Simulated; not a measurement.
Ionisation ladder of polonium, from Po I to Po XXII. Each ion is in the ground configuration listed by NIST, and IE = E(next ion) - E(this ion). Method: non-relativistic Kohn-Sham, LDA (Slater exchange, Perdew-Wang correlation), spin-unpolarised, spherical densities, point nucleus; relativity is left out, which matters for an element this heavy; computed with a radial shooting solver on a logarithmic mesh with Libxc functionals.

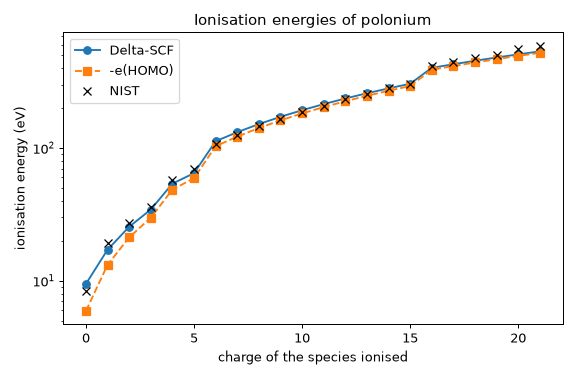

species,configuration,E (hartree),"IE, Delta-SCF (eV)",-e(HOMO) (eV),HOMO,<r> HOMO (bohr),"IE, NIST (eV)",kind,error (eV)
Po I,[Hg] 6p4,-20671.2217,9.484,5.929,6p,2.87,8.418,exp.,+1.066
Po II,[Hg] 6p3,-20670.8731,17.160,13.191,6p,2.68,19,semi-emp.,-2.140
Po III,[Hg] 6p2,-20670.2425,25.526,21.243,6p,2.53,27,semi-emp.,-1.774
Po IV,[Hg] 6p1,-20669.3044,34.423,29.899,6p,2.42,36,theory,-1.577
Po V,[Hg],-20668.0394,53.924,48.622,6s,2.07,57,theory,-3.076
Po VI,[Xe] 4f14 5d10 6s1,-20666.0577,64.656,59.270,6s,2.01,69,theory,-4.444
Po VII,[Xe] 4f14 5d10,-20663.6817,112.50,103.15,5d,1.12,108,theory,+4.5
Po VIII,[Xe] 4f14 5d9,-20659.5474,131.64,121.96,5d,1.10,125,theory,+6.6
Po IX,[Xe] 4f14 5d8,-20654.7098,151.41,141.42,5d,1.08,146,theory,+5.3
Po X,[Xe] 4f14 5d7,-20649.1456,171.77,161.49,5d,1.06,166,theory,+5.8
Po XI,[Xe] 4f14 5d6,-20642.8333,192.68,182.13,5d,1.04,186,theory,+6.7
Po XII,[Xe] 4f14 5d5,-20635.7524,214.12,203.32,5d,1.02,209,theory,+5.1
Po XIII,[Xe] 4f14 5d4,-20627.8835,236.07,225.01,5d,1.01,235,theory,+1.1
Po XIV,[Xe] 4f14 5d3,-20619.2082,258.49,247.20,5d,0.993,257,theory,+1.5
Po XV,[Xe] 4f14 5d2,-20609.7090,281.36,269.85,5d,0.978,281,theory,+0.4
Po XVI,[Xe] 4f14 5d1,-20599.3690,304.68,292.95,5d,0.964,304,theory,+0.7
Po XVII,[Xe] 4f14,-20588.1724,401.58,388.68,5p,0.874,416,theory,-14.4
Po XVIII,[Kr] 4d10 4f14 5s2 5p5,-20573.4145,427.60,414.54,5p,0.865,444,theory,-16.4
Po XIX,[Kr] 4d10 4f14 5s2 5p4,-20557.7006,453.92,440.71,5p,0.857,473,theory,-19.1
Po XX,[Kr] 4d10 4f14 5s2 5p3,-20541.0195,480.52,467.17,5p,0.849,502,theory,-21.5
Po XXI,[Kr] 4d10 4f14 5s2 5p2,-20523.3608,507.36,493.90,5p,0.841,560,theory,-52.6
Po XXII,[Kr] 4d10 4f14 5s2 5p1,-20504.7155,534.40,520.85,5p,0.833,590,theory,-55.6

Reference values: NIST Atomic Spectra Database (exp. = measured, semi-emp. = semi-empirical, theory = theoretical value adopted there). Errors are taken from the NIST values before rounding. The ionisation energy per charge of the ion left behind rises most, in proportion, at Po VII ([Xe] 4f14 5d10), from 10.776 to 16.071 eV. Against the entries that are not theoretical the mean signed error is -1.6 % and the largest +12.7 %. Relativity is left out here, which matters for elements this heavy. Spin polarisation and multiplet splitting are left out, so open shells lie too high by an amount that depends on their filling.

Beside tabulated values, note that spin-unpolarised runs miss the spin-polarisation part of the exchange energy of open shells.

Time and hardware: 23 timed runs behind this took 0.09 to 0.12 s of wall time each (median 0.11 s), on one thread (processor not recorded).
